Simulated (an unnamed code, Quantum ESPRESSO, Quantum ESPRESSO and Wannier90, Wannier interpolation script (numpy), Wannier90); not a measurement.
## Spin Hall response of AgI

How well does AgI turn a charge current into a spin current?

Method: PBE, plane waves, spinors with spin–orbit coupling; Wannier interpolation, in Quantum ESPRESSO and Wannier90.

The database entry behind the starting cell lists a pressure of 6.4 GPa, so it need not match the best structure at ambient conditions.

**1. The starting structure**

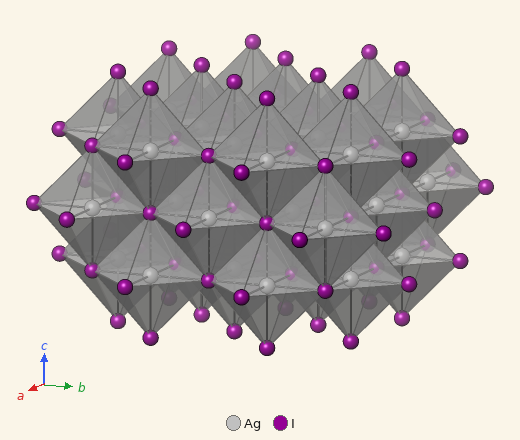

The cell as given, slightly off an axis (silver light grey, iodine purple). 2×2×1 cells are drawn. This picture shows the conventional cell, with its axes. Some periodic images of atoms are drawn too.

The cell is taken from the Crystallography Open Database. 

**2. SCF on spinors**

Without spin–orbit coupling the spin Hall conductivity of a non-magnetic crystal vanishes, so the run uses two-component states. It also sets the energy scale for the windows of the Wannier step.

File scf.in:

```
&control
  calculation = 'scf', prefix = 'w', outdir = './tmp', pseudo_dir = './pseudo'
/
&system
  ibrav = 0, nat = 2, ntyp = 2
  ecutwfc = 70
  occupations = 'smearing', smearing = 'fd', degauss = 0.003675
  nbnd = 31
  noncolin = .true., lspinorb = .true.
/
&electrons
  conv_thr = 1e-09, mixing_beta = 0.4, mixing_mode = 'plain', electron_maxstep = 100
/
CELL_PARAMETERS angstrom
 0.00000000 2.92850000 2.92850000
 2.92850000 0.00000000 2.92850000
 2.92850000 2.92850000 0.00000000
ATOMIC_SPECIES
 Ag 1.0 Ag.upf
 I 1.0 I.upf
ATOMIC_POSITIONS crystal
 Ag 0.50000000 0.50000000 0.50000000
 I 0.00000000 0.00000000 0.00000000
K_POINTS automatic
 6 6 6 0 0 0
```

Launch:

```sh
$ OMP_NUM_THREADS=1 mpirun -n 2 pw.x -nk 2 -in scf.in > scf.out
```

Output:

```text
[excerpt: banner, timings and solver notes left out]
Program PWSCF v.7.5 starts
     bravais-lattice index     =            0
     lattice parameter (alat)  =       7.8263  a.u.
     unit-cell volume          =     338.9708 (a.u.)^3
     number of atoms/cell      =            2
     number of atomic types    =            2
     number of electrons       =        26.00
     number of Kohn-Sham states=           31
     kinetic-energy cutoff     =      70.0000  Ry
     charge density cutoff     =     280.0000  Ry
     scf convergence threshold =      1.0E-09
     mixing beta               =       0.4000
     number of iterations used =            8  plain     mixing
     Exchange-correlation= PBE
                           (   1   4   3   4   0   0   0)
     Non magnetic calculation with spin-orbit
     celldm(1)=   7.826347  celldm(2)=   0.000000  celldm(3)=   0.000000
     celldm(4)=   0.000000  celldm(5)=   0.000000  celldm(6)=   0.000000
     crystal axes: (cart. coord. in units of alat)
               a(1) = (   0.000000   0.707107   0.707107 )
               a(2) = (   0.707107   0.000000   0.707107 )
               a(3) = (   0.707107   0.707107   0.000000 )
     reciprocal axes: (cart. coord. in units 2 pi/alat)
               b(1) = ( -0.707107  0.707107  0.707107 )
               b(2) = (  0.707107 -0.707107  0.707107 )
               b(3) = (  0.707107  0.707107 -0.707107 )
     PseudoPot. # 1 for Ag read from file:
     ./pseudo/Ag.upf
     Pseudo is Norm-conserving + core correction, Zval = 19.0
     Generated using ONCVPSP code by D. R. Hamann
     PseudoPot. # 2 for I  read from file:
     ./pseudo/I.upf
     Pseudo is Norm-conserving + core correction, Zval =  7.0
     Generated using ONCVPSP code by D. R. Hamann
     atomic species   valence    mass     pseudopotential
     Ag               19.00     1.00000     Ag( 1.00)
     I                 7.00     1.00000     I ( 1.00)
     48 Sym. Ops., with inversion, found
   Cartesian axes
     site n.     atom                  positions (alat units)
         1        Ag     tau(   1) = (   0.7071068   0.7071068   0.7071068  )
         2        I      tau(   2) = (   0.0000000   0.0000000   0.0000000  )
     number of k points=    16  Fermi-Dirac smearing, width (Ry)=  0.0037
                       cart. coord. in units 2pi/alat
        k(    1) = (   0.0000000   0.0000000   0.0000000), wk =   0.0046296
        k(    2) = (   0.1178511   0.1178511  -0.1178511), wk =   0.0370370
[... cut ...]
     6.4986   6.4986   6.5954   6.5954   7.2328   7.2328   7.2959   7.2959
     9.0418   9.0418  12.6786  12.6786  16.1680  16.1680  17.3236
          k =-0.7071 0.0000 0.0000 (  3338 PWs)   bands (ev):
   -80.9966 -80.9966 -48.0454 -48.0454 -42.9603 -42.9603 -42.9598 -42.9598
    -2.8425  -2.8425   5.0258   5.0258   5.8758   5.8758   6.4381   6.4381
     6.4593   6.4593   6.7272   6.7272   6.8652   6.8652   7.1396   7.1396
     7.3265   7.3265  10.4026  10.4026  15.3678  15.3678  19.9293
          k =-0.2357-0.4714 0.7071 (  3360 PWs)   bands (ev):
   -80.9968 -80.9968 -48.0453 -48.0453 -42.9601 -42.9601 -42.9597 -42.9597
    -2.9386  -2.9386   4.5923   4.5923   5.3316   5.3316   5.6517   5.6517
     6.4661   6.4661   6.6334   6.6334   7.2670   7.2670   7.5758   7.5758
     9.0265   9.0265  13.0691  13.0691  15.6503  15.6503  16.2356
          k =-0.1179-0.3536 0.5893 (  3346 PWs)   bands (ev):
   -80.9967 -80.9967 -48.0453 -48.0453 -42.9602 -42.9602 -42.9598 -42.9598
    -2.8044  -2.8044   4.6496   4.6496   5.2400   5.2400   5.3824   5.3824
     6.4873   6.4873   6.6379   6.6379   7.0431   7.0431   7.8192   7.8192
     8.4977   8.4977  13.5110  13.5110  15.1358  15.1358  17.3023
          k =-0.7071 0.2357 0.0000 (  3350 PWs)   bands (ev):
   -80.9967 -80.9967 -48.0454 -48.0454 -42.9602 -42.9602 -42.9599 -42.9599
    -2.7915  -2.7915   5.0740   5.0740   5.3596   5.3596   5.6697   5.6697
     6.4873   6.4873   6.8515   6.8515   7.0169   7.0169   7.1720   7.1720
     7.6283   7.6283  12.3110  12.3110  16.1054  16.1054  17.3473
     the Fermi energy is    10.3888 ev
!    total energy              =    -335.91065680 Ry
     estimated scf accuracy    <          5.1E-10 Ry
     smearing contrib. (-TS)   =      -0.00015814 Ry
     internal energy E=F+TS    =    -335.91049866 Ry
     The total energy is F=E-TS. E is the sum of the following terms:
     one-electron contribution =    -192.00483021 Ry
     hartree contribution      =     106.54794305 Ry
     xc contribution           =     -54.42562854 Ry
     ewald contribution        =    -196.02798297 Ry
     convergence has been achieved in   9 iterations
     XML data file, charge density, pseudopotentials, collected wavefunctions
     Called by init_run:
     Called by electrons:
     Called by c_bands:
     Called by *egterg:
     Called by h_psi:
                                        0.00s GPU  (     355 calls)
     General routines
     Parallel routines
=------------------------------------------------------------------------------=
   JOB DONE.
=------------------------------------------------------------------------------=
=------------------------------------------------------------------------------=
   JOB DONE.
=------------------------------------------------------------------------------=
```

Run time: 32 s. Hardware: 2 MPI ranks of Arm Neoverse V2, shared host.

This step gave:

* Fermi energy: 10.39 eV

The run, held to time reversal, converged; its Fermi energy lies at 10.39 eV on this program's zero.

**3. Reference path**

A path that lies mostly off the mesh serves as the test of the interpolation.

File bands.in:

```
&control
  calculation = 'bands', prefix = 'w', outdir = './tmp', pseudo_dir = './pseudo', verbosity = 'low'
/
&system
  ibrav = 0, nat = 2, ntyp = 2
  ecutwfc = 70
  occupations = 'smearing', smearing = 'fd', degauss = 0.003675
  nbnd = 31
  noncolin = .true., lspinorb = .true.
/
&electrons
  conv_thr = 1e-09, mixing_beta = 0.4, mixing_mode = 'plain', electron_maxstep = 100, diago_full_acc = .true.
/
CELL_PARAMETERS angstrom
 0.00000000 2.92850000 2.92850000
 2.92850000 0.00000000 2.92850000
 2.92850000 2.92850000 0.00000000
ATOMIC_SPECIES
 Ag 1.0 Ag.upf
 I 1.0 I.upf
ATOMIC_POSITIONS crystal
 Ag 0.50000000 0.50000000 0.50000000
 I 0.00000000 0.00000000 0.00000000
K_POINTS crystal_b
6
 0.00000000 0.00000000 0.00000000 10
 0.50000000 0.00000000 0.50000000 10
 0.62500000 0.25000000 0.62500000 10
 0.37500000 0.37500000 0.75000000 10
 0.00000000 0.00000000 0.00000000 10
 0.50000000 0.50000000 0.50000000 10
```

Launch:

```sh
$ OMP_NUM_THREADS=1 mpirun -n 2 pw.x -nk 2 -in bands.in > bands.out
```

Output:

```text
[excerpt: banner, timings and solver notes left out]
[banner, memory and clock lines left out]
     bravais-lattice index     =            0
     lattice parameter (alat)  =       7.8263  a.u.
     unit-cell volume          =     338.9708 (a.u.)^3
     number of atoms/cell      =            2
     number of atomic types    =            2
     number of electrons       =        26.00
     number of Kohn-Sham states=           31
     kinetic-energy cutoff     =      70.0000  Ry
     charge density cutoff     =     280.0000  Ry
     Exchange-correlation= PBE
[...]
6.5160   6.5160   6.5901   6.5901   7.0738   7.0738   9.8140   9.8140
    10.3125  10.3125  13.1147  13.1147  15.0998  15.0998  15.2752
          k = 0.3536 0.3536 0.3536 (  3354 PWs)   bands (ev):
   -80.9963 -80.9963 -48.0448 -48.0448 -42.9598 -42.9598 -42.9590 -42.9590
    -2.8925  -2.8925   3.8999   3.8999   5.0743   5.0743   5.1443   5.1443
     6.5219   6.5219   6.5970   6.5970   7.0784   7.0784   9.8540   9.8540
    10.3514  10.3514  13.0767  13.0767  15.0324  15.0324  15.2050
     XML data file, pseudopotentials, collected wavefunctions
                                        0.00s GPU  (    1125 calls)
                                        0.00s GPU  (    1125 calls)
```

Elapsed: 60 s, on 2 MPI ranks; 2 min of CPU time.

**4. Non-self-consistent run**

This interface needs every point of a uniform mesh, without symmetry, and many empty states for the outer window.

File nscf.in:

```
&control
  calculation = 'nscf', prefix = 'w', outdir = './tmp', pseudo_dir = './pseudo', verbosity = 'low'
/
&system
  ibrav = 0, nat = 2, ntyp = 2
  ecutwfc = 70
  occupations = 'smearing', smearing = 'fd', degauss = 0.003675
  nbnd = 40
  noncolin = .true., lspinorb = .true.
  nosym = .true., noinv = .true.
/
&electrons
  conv_thr = 1e-09, mixing_beta = 0.4, mixing_mode = 'plain', electron_maxstep = 100, diago_full_acc = .true.
/
CELL_PARAMETERS angstrom
 0.00000000 2.92850000 2.92850000
 2.92850000 0.00000000 2.92850000
 2.92850000 2.92850000 0.00000000
ATOMIC_SPECIES
 Ag 1.0 Ag.upf
 I 1.0 I.upf
ATOMIC_POSITIONS crystal
 Ag 0.50000000 0.50000000 0.50000000
 I 0.00000000 0.00000000 0.00000000
K_POINTS crystal
64
 0.0000000000 0.0000000000 0.0000000000 0.01562500
 0.0000000000 0.0000000000 0.2500000000 0.01562500
 0.0000000000 0.0000000000 0.5000000000 0.01562500
 ... (the rest of the uniform mesh)
```

Launch:

```sh
$ OMP_NUM_THREADS=1 mpirun -n 2 pw.x -nk 2 -in nscf.in > nscf.out
```

Output:

```text
[excerpt: banner, timings and solver notes left out]
[banner, memory and clock lines left out]
     bravais-lattice index     =            0
     lattice parameter (alat)  =       7.8263  a.u.
     unit-cell volume          =     338.9708 (a.u.)^3
     number of atoms/cell      =            2
     number of atomic types    =            2
     number of electrons       =        26.00
     number of Kohn-Sham states=           40
     kinetic-energy cutoff     =      70.0000  Ry
     charge density cutoff     =     280.0000  Ry
[...]
-80.9965 -80.9965 -48.0447 -48.0447 -42.9594 -42.9594 -42.9589 -42.9589
    -3.3612  -3.3612   5.2533   5.2533   5.5142   5.5142   5.5186   5.5186
     6.4336   6.4336   6.4708   6.4708   7.0859   7.0859   9.0521   9.0521
     9.5910   9.5910  13.3598  13.3598  16.2076  16.2076  16.5673  16.5673
    16.7134  16.7134  19.2000  19.2000  19.6664  19.6664  19.6667  19.6667
     the Fermi energy is    10.3886 ev
     (compare with:    10.3888 eV, computed in scf)
     XML data file, pseudopotentials, collected wavefunctions
                                        0.00s GPU  (    1078 calls)
                                        0.00s GPU  (    1078 calls)
```

Elapsed: 95 s, on 2 MPI ranks; 3.2 min of CPU time.

**5. The interface to Wannier90**

Overlaps between neighbouring points give spreads and the position operator; the spin matrices serve the spin current.

File pw2wan.in:

```
&inputpp
  outdir = './tmp', prefix = 'w', seedname = 'w'
  write_mmn = .true., write_amn = .true., write_spn = .true., spn_formatted = .true.
/
```

Launch:

```sh
$ OMP_NUM_THREADS=1 mpirun -n 2 pw2wannier90.x -in pw2wan.in > pw2wannier90.out
```

Output:

```text
[excerpt: banner, timings and solver notes left out]
[banner, memory and clock lines left out]
     Reading nscf_save data
     ./tmp/w.save/
     IMPORTANT: XC functional enforced from input :
     Exchange-correlation= PBE
                           (   1   4   3   4   0   0   0)
     Any further DFT definition will be discarded
     Please, verify this is what you really want
     Reading collected, re-writing distributed wavefunctions
      Spin CASE ( non-collinear )
  Wannier mode is: standalone
  -----------------
  *** Reading nnkp
  -----------------
[...]
0.707107    0.707107    0.707107  2  1  1    1.000000
[... cut ...]
  *** Compute  A projections
  Number of local k points =       64
  AMN calculated
  ---------------
  *** Compute  M
  ---------------
  Number of local k points =       64
  MMN calculated
  ------------------
  *** Compute  Spin
  ------------------
  Number of local k points =       64
  SPIN calculated
  *** Orbital terms are not computed
  *** SHC terms are not computed
  ----------------
  *** Write bands
  ----------------
  *** Plot info is not printed
  *** Parity info is not printed
  ------------
  *** Stop pp
  ------------
     Internal routines:
     Internal routines:
```

Run time: 30 s. Hardware: 2 MPI ranks; 60 s of CPU time.

**6. Wannier90**

Wannier90 first disentangles the subspace, then fixes the gauge.

File w.win:

```
num_wann = 20
num_bands = 32
exclude_bands = 1-8
dis_win_max = 19.62
dis_froz_max = 10.3
dis_num_iter = 200
dis_conv_tol = 1e-7
dis_mix_ratio = 0.8
num_iter = 200
conv_tol = 1e-6
conv_window = 4
num_print_cycles = 50
guiding_centres = true
spinors = true
spn_formatted = true
write_u_matrices = true
begin projections
f=0.500000,0.500000,0.500000:s;d
f=0.000000,0.000000,0.000000:s;p
end projections
begin unit_cell_cart
ang
 0.00000000 2.92850000 2.92850000
 2.92850000 0.00000000 2.92850000
 2.92850000 2.92850000 0.00000000
end unit_cell_cart
begin atoms_frac
Ag 0.50000000 0.50000000 0.50000000
I 0.00000000 0.00000000 0.00000000
end atoms_frac
mp_grid = 4 4 4
begin kpoints
 0.0000000000 0.0000000000 0.0000000000
 0.0000000000 0.0000000000 0.2500000000
 0.0000000000 0.0000000000 0.5000000000
 ... (the rest of the uniform mesh)
end kpoints
```

Launch:

```sh
$ OMP_NUM_THREADS=1 mpirun -n 2 wannier90.x w > wannier90.out
```

Output:

```text
[excerpt: banners, tables of k-points and intermediate centres left out]
                                    SYSTEM
                                    ------
                              Lattice Vectors (Ang)
                    a_1     0.000000   2.928500   2.928500
                    a_2     2.928500   0.000000   2.928500
                    a_3     2.928500   2.928500   0.000000
                   Unit Cell Volume:      50.23029  (Ang^3)
                        Reciprocal-Space Vectors (Ang^-1)
                    b_1    -1.072765   1.072765   1.072765
                    b_2     1.072765  -1.072765   1.072765
                    b_3     1.072765   1.072765  -1.072765
 *----------------------------------------------------------------------------*
 |   Site       Fractional Coordinate          Cartesian Coordinate (Ang)     |
 +----------------------------------------------------------------------------+
 | ag   1   0.50000   0.50000   0.50000   |    2.92850   2.92850   2.92850    |
 | i    1   0.00000   0.00000   0.00000   |    0.00000   0.00000   0.00000    |
 *----------------------------------------------------------------------------*
                                ------------
                                K-POINT GRID
                                ------------
             Grid size =  4 x  4 x  4      Total points =   64
 *---------------------------------- MAIN ------------------------------------*
 |  Number of Wannier Functions               :                20             |
 |  Number of Objective Wannier Functions     :                20             |
 |  Number of input Bloch states              :                32             |
[... cut ...]
             <<< Disentanglement convergence criteria satisfied >>>
        Final Omega_I    23.58122469 (Ang^2)
 +----------------------------------------------------------------------------+
 Writing checkpoint file w.chk... done
 *------------------------------- WANNIERISE ---------------------------------*
[... further iterations ...]
 +--------------------------------------------------------------------+<-- CONV
 Initial State
      0     0.301E+02     0.0000000000       30.0622110588       0.14  <-- CONV
      1    -0.484E+00     0.5711364978       29.5779245073       0.16  <-- CONV
             <<<     Delta < 1.000E-06  over  4 iterations     >>>
             <<< Wannierisation convergence criteria satisfied >>>
 Final State
  WF centre and spread    1  (  2.928500,  2.928500,  2.928500 )     3.08012152
  WF centre and spread    2  (  2.928500,  2.928500,  2.928500 )     3.08012152
  WF centre and spread    3  (  2.928500,  2.928500,  2.928500 )     0.75815281
  WF centre and spread    4  (  2.928500,  2.928500,  2.928500 )     0.75815281
  WF centre and spread    5  (  2.928500,  2.928500,  2.928500 )     0.73711783
  WF centre and spread    6  (  2.928500,  2.928500,  2.928500 )     0.73711783
  WF centre and spread    7  (  2.928500,  2.928500,  2.928500 )     0.73711783
  WF centre and spread    8  (  2.928500,  2.928500,  2.928500 )     0.73711783
  WF centre and spread    9  (  2.928500,  2.928500,  2.928500 )     0.75815262
  WF centre and spread   10  (  2.928500,  2.928500,  2.928500 )     0.75815262
  WF centre and spread   11  (  2.928500,  2.928500,  2.928500 )     0.73711762
  WF centre and spread   12  (  2.928500,  2.928500,  2.928500 )     0.73711762
  WF centre and spread   13  ( -0.000000, -0.000000, -0.000000 )     1.22061079
  WF centre and spread   14  ( -0.000000, -0.000000, -0.000000 )     1.22061079
  WF centre and spread   15  ( -0.000000, -0.000000,  0.000000 )     2.21504237
  WF centre and spread   16  (  0.000000, -0.000000,  0.000000 )     2.21504237
  WF centre and spread   17  (  0.000000, -0.000000, -0.000000 )     2.21508455
  WF centre and spread   18  (  0.000000, -0.000000, -0.000000 )     2.21508455
  WF centre and spread   19  ( -0.000000,  0.000000, -0.000000 )     2.21508455
  WF centre and spread   20  (  0.000000,  0.000000, -0.000000 )     2.21508455
  Sum of centres and spreads ( 35.142000, 35.142000, 35.142000 )    29.34720496
         Spreads (Ang^2)       Omega I      =    23.581224694
        ================       Omega D      =     0.000277563
                               Omega OD     =     5.765702706
    Final Spread (Ang^2)       Omega Total  =    29.347204963
 Writing checkpoint file w.chk... done
 *---------------------------------------------------------------------------*
 |                               PLOTTING                                    |
 *---------------------------------------------------------------------------*
 *===========================================================================*
 *===========================================================================*
 All done: wannier90 exiting
```

Read from the output:

```yaml
gauge_invariant_spread: 23.58 Å²
diagonal_spread: 2.78e-4 Å²
off_diagonal_spread: 5.766 Å²
total_spread: 29.35 Å²
```

(Part 1 of 2 ends here.)

[Logs and program files are shortened in this print: banners, set-up blocks, solver, clock and traceback lines can be left out without a mark of their own.]

[Logs are printed without paths, hosts, clocks, repeated set-up lines and the standing remarks that a program may print on its own settings, such as how far it seeks lower states.]

[Hosts, paths, dates, database ids (printed as entryN), source tags and the programs' standing remarks are cut or masked in the printed files.]

[Where a cell is said to come from a database of computed structures, the database is the Materials Project.]

[Lattice constants of own cells that a recipe calls measured were typed without a cited source.]
